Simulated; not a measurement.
## Charge state +3 of V_P in BP (F-43m)

How does the lattice of BP (F-43m) respond to V_P at charge +3, and which states lie at the filling edge? The model is a cell of 54 host atoms with 1 P taken out.

Method: plane-wave PAW DFT, r2SCAN; relaxation and single points of a defect supercell at fixed charge in a uniform background.

## Step 1: Starting point

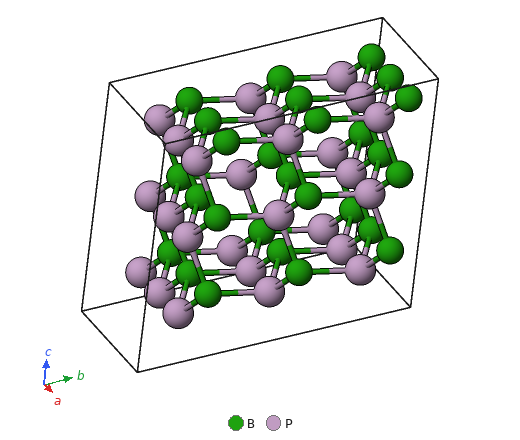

The cell as given, slightly off an axis (boron green, phosphorus pink).

The cell holds 53 atoms: 27 B and 26 P. Cell: a = 9.623 Å, b = 9.623 Å, c = 9.623 Å, α = 60.0°, β = 60.0°, γ = 60.0°. It derives from BP (space group F-43m). Nearest the centre at fractional (0.250, 0.583, 0.583): B34 at 1.96 Å, B16 at 1.96 Å, B28 at 1.96 Å, B32 at 1.96 Å, P15 at 3.21 Å, P21 at 3.21 Å, P6 at 3.21 Å, P13 at 3.21 Å. The cell carries charge +3.

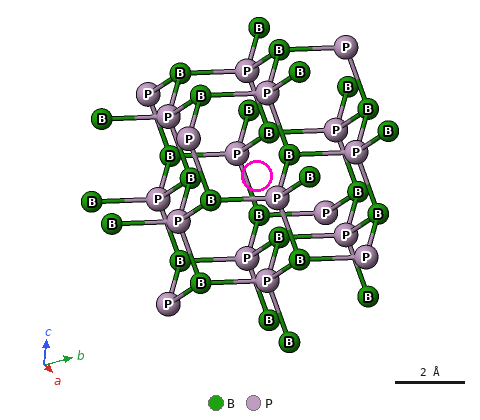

The atoms within 5 Å of the centre. A ring marks the centre wherever it is empty.

Coordinates:

```xyz
53
Lattice="0.0000 6.8048 6.8048 6.8048 0.0000 6.8048 6.8048 6.8048 0.0000" Properties=species:S:1:pos:R:3 pbc="T T T"
B     0.0000    0.0000    0.0000
P     3.4024    3.4024    3.4024
B     2.2683    2.2683    0.0000
P     5.6707    5.6707    3.4024
B     4.5365    4.5365    0.0000
P     7.9389    7.9389    3.4024
B     2.2683    0.0000    2.2683
P     5.6707    3.4024    5.6707
B     4.5365    2.2683    2.2683
B     6.8048    4.5365    2.2683
P    10.2072    7.9389    5.6707
B     4.5365    0.0000    4.5365
P     7.9389    3.4024    7.9389
B     6.8048    2.2683    4.5365
P    10.2072    5.6707    7.9389
B     9.0731    4.5365    4.5365
P    12.4755    7.9389    7.9389
B     0.0000    2.2683    2.2683
P     3.4024    5.6707    5.6707
B     2.2683    4.5365    2.2683
P     5.6707    7.9389    5.6707
B     4.5365    6.8048    2.2683
P     7.9389   10.2072    5.6707
B     2.2683    2.2683    4.5365
P     5.6707    5.6707    7.9389
B     4.5365    4.5365    4.5365
P     7.9389    7.9389    7.9389
B     6.8048    6.8048    4.5365
P    10.2072   10.2072    7.9389
B     4.5365    2.2683    6.8048
P     7.9389    5.6707   10.2072
B     6.8048    4.5365    6.8048
P    10.2072    7.9389   10.2072
B     9.0731    6.8048    6.8048
P    12.4755   10.2072   10.2072
B     0.0000    4.5365    4.5365
P     3.4024    7.9389    7.9389
B     2.2683    6.8048    4.5365
P     5.6707   10.2072    7.9389
B     4.5365    9.0731    4.5365
P     7.9389   12.4755    7.9389
B     2.2683    4.5365    6.8048
P     5.6707    7.9389   10.2072
B     4.5365    6.8048    6.8048
P     7.9389   10.2072   10.2072
B     6.8048    9.0731    6.8048
P    10.2072   12.4755   10.2072
B     4.5365    4.5365    9.0731
P     7.9389    7.9389   12.4755
B     6.8048    6.8048    9.0731
P    10.2072   10.2072   12.4755
B     9.0731    9.0731    9.0731
P    12.4755   12.4755   12.4755
```

Screening for the image-charge correction: ε∞ = 9.31, ε0 = 9.42, computed on the host (DFPT, PBEsol, on the r2SCAN cell), and a cell off the functional's own equilibrium shifts the ionic part.

The cell's shortest repeat is 9.6 Å.

Spin is on, and the cell's moment is fixed at 2 μB.

## Step 2: Relaxing the atoms, r2SCAN

Random displacements of about 0.05 Å break the site symmetry at the start, so that the relaxation can reach a distorted minimum if there is one. Forces are taken on a 2×2×2 shifted mesh. The cell holds 3 electrons fewer than the neutral one, with a uniform background that keeps it neutral on the whole. The moment is locked at 2 μB to get this spin state; other moments, where tried, are runs of their own.

Input file qp3_M2.relax/input.yaml:

```yaml
crystal:
  lattice:
    - [0.0, 2.26826757, 2.26826757]
    - [2.26826757, 0.0, 2.26826757]
    - [2.26826757, 2.26826757, 0.0]
  atoms:
    - { symbol: B, position: [0.0, 0.0, 0.0] }
    - { symbol: P, position: [0.75, 0.75, 0.75] }
  supercell: [3, 3, 3]
  defects: [{ vacancy: 9 }]
total_charge: 3
basis:
  ecutwfc: 500
  xc_grid: 2
hamiltonian:
  xc: r2scan
kpoints:
  mp_grid: { grid: [2, 2, 2], shift: [0.5, 0.5, 0.5] }
magnetization:
  spin_polarized: true
  initial_magnetization: 2
  spin_locking: { lock_magnetization: hard }
scf:
  occupations: { method: fixed }
  max_iter: 60
output:
  forces: true
  charged_corrections: { epsilon: 9.31, static_epsilon: 9.42 }
relax:
  f_tol: 0.02
  max_steps: 80
  random_displacement: { amplitude: 0.05, seed: 3619 }
checkpoint:
  write: "../qp3_M2.relax.run"
  compress: false
  write_wavefunctions: true
  write_every: 100000
```

Started as:

```bash
> dft run input.yaml --threads 4 --pin off --max-ram 7536MiB --backend cpu --events-out ev --progress --plain --runs-dir out
```

Numbers of over 12 decimals in the logs are rounded to 6 here.

What it wrote:

```text
[... repeated set-up lines and file paths are left out, and long positions are rounded to six places ...]
Warning: This run holds its total moment fixed (magnetization.spin_locking.lock_magnetization: hard) and mixes its density by anderson or broyden (scf.mixing.algorithm, typed or taken by auto). [...]
Engine: dft, aarch64-unknown-linux-gnu
Pseudopotentials: kind: paw
Pseudopotential: B, paw, valence charge 3, recommended cutoff 500 eV (meta_gga), B.paw
Pseudopotential: P, paw, valence charge 5, recommended cutoff 500 eV (meta_gga), P.paw
Functional definition: r2SCAN
  parameter k0 = 0.174
  parameter k1 = 0.065
  parameter a1 = 4.9479
  exchange = r2scan_x(k0 = k0, k1 = k1, a1 = a1)
  correlation = r2scan_c
Crystal: 53 atoms, lattice volume = 630.197 Å³
Basis set: ecut = 500 eV, 16049 PW (Γ), exchange–correlation on 144×144×144 points (8 copies of the dense FFT grid, shifted against one another)
Bands: 158, of which v1, the nominal top of the filled ones, is band 104 counted from 1 (103 counted from 0)
Symmetry: 1 space group operations
k-points: 4 of 8 (time reversal used)
Non-local potential: B, projectors of the file, l = 0: 2, l = 1: 2, l = 2: 1
Non-local potential: P, projectors of the file, l = 0: 2, l = 1: 2, l = 2: 2
PAW form: soft (Blöchl's): semilocal exchange-correlation on the pseudo side does not see the compensation charge
PAW frozen core: B, regenerated for the run's functional (the file was generated under x = pbe(κ = 0.804, μ = 0.219515), c = pbe(β = 0.066725))
PAW frozen core: P, regenerated for the run's functional (the file was generated under x = pbe(κ = 0.804, μ = 0.219515), c = pbe(β = 0.066725))
PAW one-centre angular grid: B, 302 points (default); XC on 160 Gauss nodes
PAW one-centre angular grid: P, 302 points (default); XC on 160 Gauss nodes
Initial density: superposition of atomic densities (chi_scale 0.1, normalization cell)
Starting moments: Σ|m| = 2 μB on 53 of 53 sites
Initial wavefunctions: pseudopotential atomic-orbital guess
Functional: x = r2scan, c = r2scan; τ floored in thin density (d = 2e-4 eV/Å³)
SCF iter   1: F=—  HF=-24019.862489 eV  |F-HF|=—  |Δ(HF+E_count)|=         —  Δρ=4.25e-2 (↑4.25e-2 ↓4.18e-2)  dr2=4.96e1  dr2_τ=1.21e0  dr2_m=2.01e-2  M=2.000 μB ∫|m|=2.000 μB  β_m=1.20  ethr=3.10e-3  ⟨swp⟩=5.0  Hψ=4452  notcnv=0  defer=389
preconditioner: auto → Resta (q_TF=auto, 2.268 Å⁻¹)  ε∞=4.5  [insulator: Δε(μ)=0.077 eV  Ē_g=11.427 eV  n_scr=136 (ndim 8)  ℏωp=21.3 eV  f_vac=0.000  ε∞_Penn≈4.5]
spin=Collinear: Resta preconditioning applied to the charge; magnetization (m = ρ↑ − ρ↓) channel mixes plain (no charge-response kernel on spin).
SCF iter   2: F=—  HF=-24012.748591 eV  |F-HF|=—  |Δ(HF+E_count)|=    7.11e0  Δρ=2.94e-2 (↑2.94e-2 ↓2.90e-2)  dr2=2.20e1  dr2_τ=3.91e-2  dr2_m=1.12e-3  M=2.000 μB ∫|m|=2.067 μB  β_m=1.20  ethr=3.10e-3  ⟨swp⟩=2.5  Hψ=2036  notcnv=0  defer=414  κ⁻¹=1.0e0(r=1)
SCF iter   3: F=—  HF=-24009.588524 eV  |F-HF|=—  |Δ(HF+E_count)|=    3.16e0  Δρ=1.00e-2 (↑9.91e-3 ↓1.00e-2)  dr2=2.53e0  dr2_τ=8.36e-3  dr2_m=7.22e-3  M=2.000 μB ∫|m|=2.115 μB  β_m=1.20  ethr=3.10e-3  ⟨swp⟩=2.6  Hψ=1742  notcnv=0  defer=412  κ⁻¹=4.8e-2(r=2)
SCF iter   4: F=—  HF=-24009.532662 eV  |F-HF|=—  |Δ(HF+E_count)|=   5.59e-2  Δρ=5.64e-3 (↑5.64e-3 ↓5.62e-3)  dr2=8.84e-1  dr2_τ=2.42e-3  dr2_m=3.43e-4  M=2.000 μB ∫|m|=2.071 μB  β_m=1.20  ethr=1.22e-3  ⟨swp⟩=2.0  Hψ=1326  notcnv=0  defer=412  κ⁻¹=1.6e-2(r=3)
SCF iter   5: F=—  HF=-24009.509596 eV  |F-HF|=—  |Δ(HF+E_count)|=   2.31e-2  Δρ=1.65e-3 (↑1.57e-3 ↓1.65e-3)  dr2=6.88e-2  dr2_τ=3.21e-4  dr2_m=3.84e-4  M=2.000 μB ∫|m|=2.061 μB  β_m=1.20  ethr=4.25e-4  ⟨swp⟩=3.5  Hψ=1771  notcnv=0  defer=416  κ⁻¹=9.0e-4(r=4)
SCF iter   6: F=—  HF=-24009.518301 eV  |F-HF|=—  |Δ(HF+E_count)|=   8.71e-3  Δρ=8.29e-4 (↑7.97e-4 ↓8.29e-4)  dr2=1.54e-2  dr2_τ=1.22e-4  dr2_m=6.63e-5  M=2.000 μB ∫|m|=2.053 μB  β_m=1.20  ethr=3.31e-5  ⟨swp⟩=2.5  Hψ=1464  notcnv=0  defer=416  κ⁻¹=3.0e-4(r=5)
SCF iter   7: F=—  HF=-24009.522373 eV  |F-HF|=—  |Δ(HF+E_count)|=   4.07e-3  Δρ=3.72e-4 (↑3.61e-4 ↓3.72e-4)  dr2=1.99e-3  dr2_τ=5.06e-5  dr2_m=2.24e-5  M=2.000 μB ∫|m|=2.054 μB  β_m=1.20  ethr=7.39e-6  ⟨swp⟩=2.5  Hψ=1712  notcnv=0  defer=416  κ⁻¹=3.2e-5(r=6)
SCF iter   8: F=—  HF=-24009.522833 eV  |F-HF|=—  |Δ(HF+E_count)|=   4.60e-4  Δρ=1.95e-4 (↑1.95e-4 ↓1.85e-4)  dr2=5.63e-4  dr2_τ=1.16e-5  dr2_m=3.75e-6  M=2.000 μB ∫|m|=2.055 μB  β_m=1.20  ethr=9.57e-7  ⟨swp⟩=2.0  Hψ=1881  notcnv=0  defer=416  κ⁻¹=1.1e-5(r=7)
SCF iter   9: F=—  HF=-24009.523124 eV  |F-HF|=—  |Δ(HF+E_count)|=   2.91e-4  Δρ=4.28e-5 (↑4.28e-5 ↓3.20e-5)  dr2=2.80e-5  dr2_τ=2.63e-7  dr2_m=1.41e-6  M=2.000 μB ∫|m|=2.054 μB  β_m=1.20  ethr=2.71e-7  ⟨swp⟩=2.0  Hψ=1594  notcnv=0  defer=416  κ⁻¹=1.4e-6(r=8)
SCF iter  10: F=—  HF=-24009.523139 eV  |F-HF|=—  |Δ(HF+E_count)|=   1.48e-5  Δρ=2.05e-5 (↑2.05e-5 ↓1.93e-5)  dr2=8.82e-6  dr2_τ=1.20e-7  dr2_m=8.33e-8  M=2.000 μB ∫|m|=2.054 μB  β_m=1.20  ethr=4.81e-9  ⟨swp⟩=5.0  Hψ=3654  notcnv=0  κ⁻¹=2.8e-7(r=8)
SCF iter  11: F=—  HF=-24009.523136 eV  |F-HF|=—  |Δ(HF+E_count)|=   2.43e-6  Δρ=9.40e-6 (↑8.25e-6 ↓9.40e-6)  dr2=1.61e-6  dr2_τ=3.39e-8  dr2_m=4.89e-8  M=2.000 μB ∫|m|=2.054 μB  β_m=1.20  ethr=4.24e-9  ⟨swp⟩=4.0  Hψ=2989  notcnv=0  κ⁻¹=8.6e-7(r=8)
SCF iter  12: F=-24009.523136 eV  HF=-24009.523136 eV  |F-HF|=1.02e-7  |Δ(HF+E_count)|=   2.06e-8  Δρ=4.83e-6 (↑4.02e-6 ↓4.83e-6)  dr2=4.58e-7  dr2_τ=5.71e-9  dr2_m=8.56e-9  M=2.000 μB ∫|m|=2.054 μB  ethr=7.73e-10  ⟨swp⟩=3.0  Hψ=2627  notcnv=0
SCF 1 converged in 12 iterations: F = -24009.523136 eV  dr2 = 4.58e-7
  greatest PAW one-centre occupation: 0.775 electrons in one spin orbital (limit 2), on the P atom at site 28 (counted from 0), in its partial waves of l = 0
relax step   1: F+E_penalty+E_count = -24009.52313643 eV  Δ(F+E_penalty+E_count) = +0.000e0 eV  max|allowed force component| = 1.962e0 eV/Å  Δτ_max = 0.0000 Å  (12 SCF iters, dr2 threshold 1.00e-5 eV, accepted)
[... the SCF cycles and remarks between the steps are left out from here to the last step ...]
relax step   2: F+E_penalty+E_count = -24011.36639036 eV  Δ(F+E_penalty+E_count) = -1.843e0 eV  max|allowed force component| = 1.020e0 eV/Å  Δτ_max = 0.1311 Å  (8 SCF iters, dr2 threshold 1.00e-4 eV, accepted)
relax step   3: F+E_penalty+E_count = -24012.00747386 eV  Δ(F+E_penalty+E_count) = -6.411e-1 eV  max|allowed force component| = 5.045e-1 eV/Å  Δτ_max = 0.2000 Å  (9 SCF iters, dr2 threshold 6.50e-5 eV, accepted)
[...]
SCF iter   3: F=—  HF=-24012.103455 eV  |F-HF|=—  |Δ(HF+E_count)|=   2.16e-4  Δρ=2.51e-5 (↑2.51e-5 ↓2.48e-5)  dr2=1.15e-5  dr2_τ=3.56e-8  dr2_m=1.23e-8  M=2.000 μB ∫|m|=2.120 μB  β_m=1.20  ethr=2.72e-8  ⟨swp⟩=2.0  Hψ=1481  notcnv=0  defer=415  κ⁻¹=1.7e-1(r=2)
SCF iter   4: F=—  HF=-24012.103455 eV  |F-HF|=—  |Δ(HF+E_count)|=   2.27e-7  Δρ=9.76e-6 (↑8.65e-6 ↓9.76e-6)  dr2=1.86e-6  dr2_τ=6.78e-9  dr2_m=3.02e-8  M=2.000 μB ∫|m|=2.120 μB  β_m=1.20  ethr=5.52e-9  ⟨swp⟩=2.0  Hψ=1477  notcnv=0  defer=415  κ⁻¹=1.3e-2(r=3)
SCF iter   5: F=—  HF=-24012.103455 eV  |F-HF|=—  |Δ(HF+E_count)|=   6.42e-7  Δρ=3.54e-6 (↑3.54e-6 ↓3.50e-6)  dr2=2.59e-7  dr2_τ=7.39e-10  dr2_m=3.09e-9  M=2.000 μB ∫|m|=2.120 μB  β_m=1.20  ethr=8.94e-10  ⟨swp⟩=2.4  Hψ=1670  notcnv=0  defer=415  κ⁻¹=1.2e-3(r=4)
SCF iter   6: F=—  HF=-24012.103456 eV  |F-HF|=—  |Δ(HF+E_count)|=   6.86e-8  Δρ=1.63e-6 (↑1.63e-6 ↓1.61e-6)  dr2=5.02e-8  dr2_τ=2.87e-10  dr2_m=1.04e-9  M=2.000 μB ∫|m|=2.120 μB  β_m=1.20  ethr=4.81e-11  ⟨swp⟩=4.2  Hψ=3400  notcnv=0  κ⁻¹=6.0e-4(r=5)
SCF iter   7: F=—  HF=-24012.103456 eV  |F-HF|=—  |Δ(HF+E_count)|=   2.16e-8  Δρ=8.13e-7 (↑8.13e-7 ↓7.57e-7)  dr2=1.45e-8  dr2_τ=7.68e-11  dr2_m=3.57e-10  M=2.000 μB ∫|m|=2.120 μB  β_m=1.20  ethr=2.41e-11  ⟨swp⟩=3.4  Hψ=2723  notcnv=0  κ⁻¹=8.2e-5(r=6)
SCF iter   8: F=-24012.103456 eV  HF=-24012.103456 eV  |F-HF|=8.73e-10  |Δ(HF+E_count)|=   7.41e-9  Δρ=3.66e-7 (↑3.13e-7 ↓3.66e-7)  dr2=2.88e-9  dr2_τ=1.85e-11  dr2_m=8.93e-11  M=2.000 μB ∫|m|=2.120 μB  ethr=6.98e-12  ⟨swp⟩=3.4  Hψ=2881  notcnv=0
SCF 8 converged in 8 iterations: F = -24012.103456 eV  dr2 = 2.88e-9
relax step   8: F+E_penalty+E_count = -24012.10345559 eV  Δ(F+E_penalty+E_count) = -2.550e-4 eV  max|allowed force component| = 6.201e-3 eV/Å  Δτ_max = 0.0023 Å  (8 SCF iters, accepted)
NSCF: frozen V_eff on 4 k-points
the band table was solved once a step of the walk had ended and its energy, with any forces and stress, was formed, with the checks that follow a solve (7667 applications of the Hamiltonian). They found nothing against the state; [...]
iter 1 solved again at ethr=1.39e-12 eV; its pass at ethr=3.10e-3 eV (dr2=2.88e-9 eV) is discarded
SCF iter   1: F=—  HF=-24012.103456 eV  |F-HF|=—  |Δ(HF+E_count)|=         —  Δρ=3.65e-7 (↑3.13e-7 ↓3.65e-7)  dr2=2.88e-9  dr2_τ=1.85e-11  dr2_m=8.82e-11  M=2.000 μB ∫|m|=2.120 μB  β_m=1.20  ethr=1.39e-12  ⟨swp⟩=2.8  Hψ=4371  notcnv=0
SCF iter   2: F=-24012.103456 eV  HF=-24012.103456 eV  |F-HF|=5.93e-10  |Δ(HF+E_count)|=  7.75e-10  Δρ=2.49e-7 (↑2.42e-7 ↓2.49e-7)  dr2=1.66e-9  dr2_τ=6.65e-12  dr2_m=6.38e-12  M=2.000 μB ∫|m|=2.120 μB  ethr=1.38e-12  ⟨swp⟩=2.4  Hψ=2125  notcnv=0
SCF 9 converged in 2 iterations: F = -24012.103456 eV  dr2 = 1.66e-9
NSCF: frozen V_eff on 4 k-points
the band table was solved once a step of the walk had ended and its energy, with any forces and stress, was formed, with the checks that follow a solve (4727 applications of the Hamiltonian). They found nothing against the state; [...]
SCF converged after 2 iterations
Stability not checked: this state was not tested for a lower state beside it, because the mixer in use, unlike msr1, does not test its closes by its own steps (another_mixer; see scf.mixing.algorithm and scf.lower_state_search)
Magnetization: 2.0000 μB (105.0000 up, 103.0000 down)
Absolute magnetization: 2.1230 μB (∫|ρ↑−ρ↓|, with the PAW one-centre terms)
Spin contamination: 0.0129 ħ² per cell (⟨S²⟩ above its minimum at these occupations)
Per-site moments (μB) at R_I (Å): [(0.019228, 0.804032), (0.00912795, 0.805541), (0.018150, 0.802591), [... 50 left out ...]
Free energy (F): -24012.103456 eV
Harris-Foulkes:  -24012.103456 eV  (|F-HF|=5.93e-10)
Internal energy: -24012.103456 eV  (E = F + TS)
E sigma→0 (E₀):  -24012.103456 eV
Fermi energy:    8.295842 (↑ 8.375717, ↓ 8.193601) eV
--- Per-component energies (eV) ---
  E_band       = 412.800249
  E_kinetic    = 3138.941239
  E_local      = -2072.478743  (includes V_loc(G=0)·N_el)
  E_nonlocal   = 1156.338832
  E_hartree    = 568.806945
  E_xc         = -2361.365799
  E_vxc        = -2798.239132  (∫ρ·V_xc dr)
  E_paw        = -17129.636959  (= ΣΔE_a)
  E_vpaw       = -277.253673  (= ΣTr[D̂ρ^β])
  E_aug_tail   = -0.000026  (compensation charges beyond the density's cutoff)
  E_vtau       = 127.877783  (kinetic-family band-sum trace: ∫τ·v_τ [+ j·A + Jᵃ·Aᵃ] dr)
  E_ewald      = -7309.849113
  E_core_change = -2.859832  (= ΣΔE_core)
  E_smearing   = -0.000000  (= −TS)
  E_closure    = 0.000000  (closes the sum)
  E_deformation_potential = 47.614020  (in the stress; not in F)
  Σ components = -24012.103456   (vs F -24012.103456, Δ=0.00e0)
--- Forces (eV/Å), atoms counted from 1 ---
  atom   1  B     -0.00037280    -0.00016844     0.00116427
  atom   2  P     -0.00404687    -0.00013229    -0.00282027
  [... 3 atoms left out ...]
  atom   6  P      0.00427160    -0.00422894     0.00351183
  [... 4 atoms left out ...]
  atom  11  P     -0.00073616     0.00039161    -0.00137662
  [... 1 atom left out ...]
  atom  13  P      0.00516640     0.00285745    -0.00529043
  [... 1 atom left out ...]
  atom  15  P     -0.00088580    -0.00599564     0.00031910
  atom  16  B      0.00325563     0.00039998     0.00204863
  [... 10 atoms left out ...]
  atom  27  P     -0.00489258    -0.00016077    -0.00218748
  atom  28  B      0.00174986     0.00495712     0.00043655
  [... 3 atoms left out ...]
  atom  32  B      0.00269074    -0.00070984     0.00314644
  [... 1 atom left out ...]
  atom  34  B     -0.00306851    -0.00413220    -0.00325181
  [... 16 atoms left out ...]
  atom  51  P     -0.00380629     0.00386891     0.00346511
  [... 2 atoms left out ...]
  max |Σ_I F_I| component: 1.14e-3 eV/Å
--- Charged-cell corrections in eV (Makov–Payne, q = +3.000 e, ε = 9.420) ---
  F (periodic)     = -24012.103456  (uncorrected; the corrections below are reported, never added to it)
  E_corr1          = +2.317363  (monopole, q²α_M/2εL)
  F Makov-Payne    = -24009.786092  (F + E_corr1; no measured alignment; for a localised charge, not one spread in a band: unchecked)
  no potential alignment in this run, which stands beside a crystal: run the host's input off dft write-host-input, and read the two finished runs by dft place-levels (neither reads a slab, a wire or a sheet, whose cell leaves a vacuum)
--- Band table (eV; the first three rows and the last of 8) ---
  k-point 0 ↑: bands = ["-7.2031", "-6.1986", "-5.5964", "-5.5963", [... 150 left out ...] "15.0371", "15.1703", "15.5373", "15.5374"]
  k-point 1 ↑: bands = ["-6.8685", "-6.5270", "-6.1754", "-5.9084", [... 150 left out ...] "15.2052", "15.2734", "15.3846", "15.3877"]
  [... further k-points left out ...]
--- Relaxed structure (8 steps of the walk, 7 accepted, 0 SCFs on fresh bases) ---
  F+E_penalty+E_count = -24012.10345559 eV   max|allowed force component| = 6.201e-3 eV/Å
  atoms:
    - { symbol: B, position: [0.000375, -0.000828, -0.000419] }
    - { symbol: P, position: [0.251215, 0.249657, 0.250038] }
    [... 3 atoms left out ...]
    - { symbol: P, position: [0.249299, 0.251157, 0.918645] }
    [... 4 atoms left out ...]
    - { symbol: P, position: [0.249339, 0.581270, 0.918083] }
    [... 1 atom left out ...]
    - { symbol: P, position: [0.249304, 0.918246, 0.251551] }
    [... 1 atom left out ...]
    - { symbol: P, position: [0.249354, 0.917675, 0.581687] }
    - { symbol: B, position: [-0.034456, 0.677902, 0.678311] }
    [... 10 atoms left out ...]
    - { symbol: P, position: [0.585763, 0.581286, 0.581668] }
    - { symbol: B, position: [0.345969, 0.297517, 0.678285] }
    [... 3 atoms left out ...]
    - { symbol: B, position: [0.345987, 0.677886, 0.297885] }
    [... 1 atom left out ...]
    - { symbol: B, position: [0.345261, 0.677169, 0.677583] }
    [... 16 atoms left out ...]
    - { symbol: P, position: [0.919224, 0.918255, 0.581626] }
    [... 2 atoms left out ...]
```

Run time: 6.6 min. Hardware: 4 threads of Arm Neoverse V2, shared host; peak memory 3.5 GiB.

(Continued in part 2 of 2.)

[Logs are printed without paths, hosts, clocks, repeated set-up lines and the standing remarks that a program may print on its own settings, such as how far it seeks lower states.]

[Hosts, paths, dates, database ids (printed as entryN), source tags and the programs' standing remarks are cut or masked in the printed files.]

[A defect's name tells the site on which it was built; relaxed atoms can leave that site.]

[For some hosts the program warned that the k-mesh of the response run may be too coarse for force constants and the static dielectric constant; such warnings are not shown here.]
